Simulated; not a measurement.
# Counting the atoms in a cell of CrClO

CrClO (space group Pmmn, No. 59), a = 3.161 Å, b = 3.859 Å and c = 8.056 Å. The picture shows the structure after relaxing cell and atoms with PBEsol.

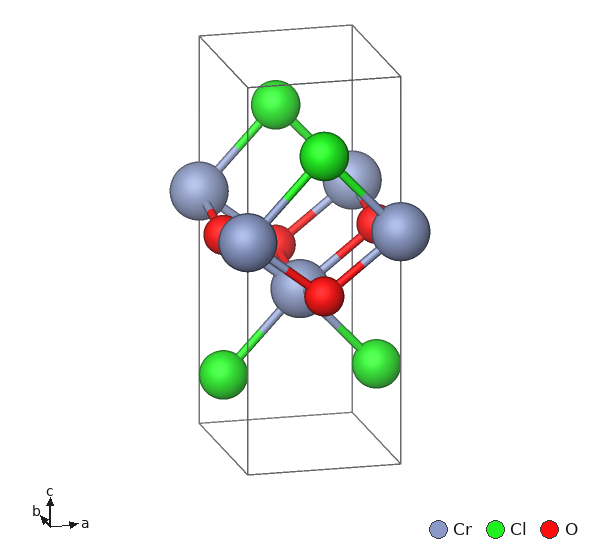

An atom on a face belongs half to this cell, one on an edge a quarter and one at a corner an eighth, since the neighbouring cells share it. That gives:

```
element       place  drawn  share of each  atoms
     Cr  on an edge      4            1/4      1
     Cr      inside      1              1      1
     Cl   on a face      4            1/2      2
      O   on a face      4            1/2      2
```

So the cell holds 2 Cr, 2 Cl and 2 O, which is two formula units of CrClO.

Its volume is 98.27 Å³ and the atoms in it weigh 206.89 u, so the density is 206.89 × 1.6605 / 98.27 = 3.50 g/cm³.

Cost of the run (cell relaxation, PBEsol, spin-polarised, CrClO, 6 atoms, k-mesh 10×8×4, cutoff 420 eV): 2.2 min of wall time on 4 threads of Arm Neoverse V2, shared host.
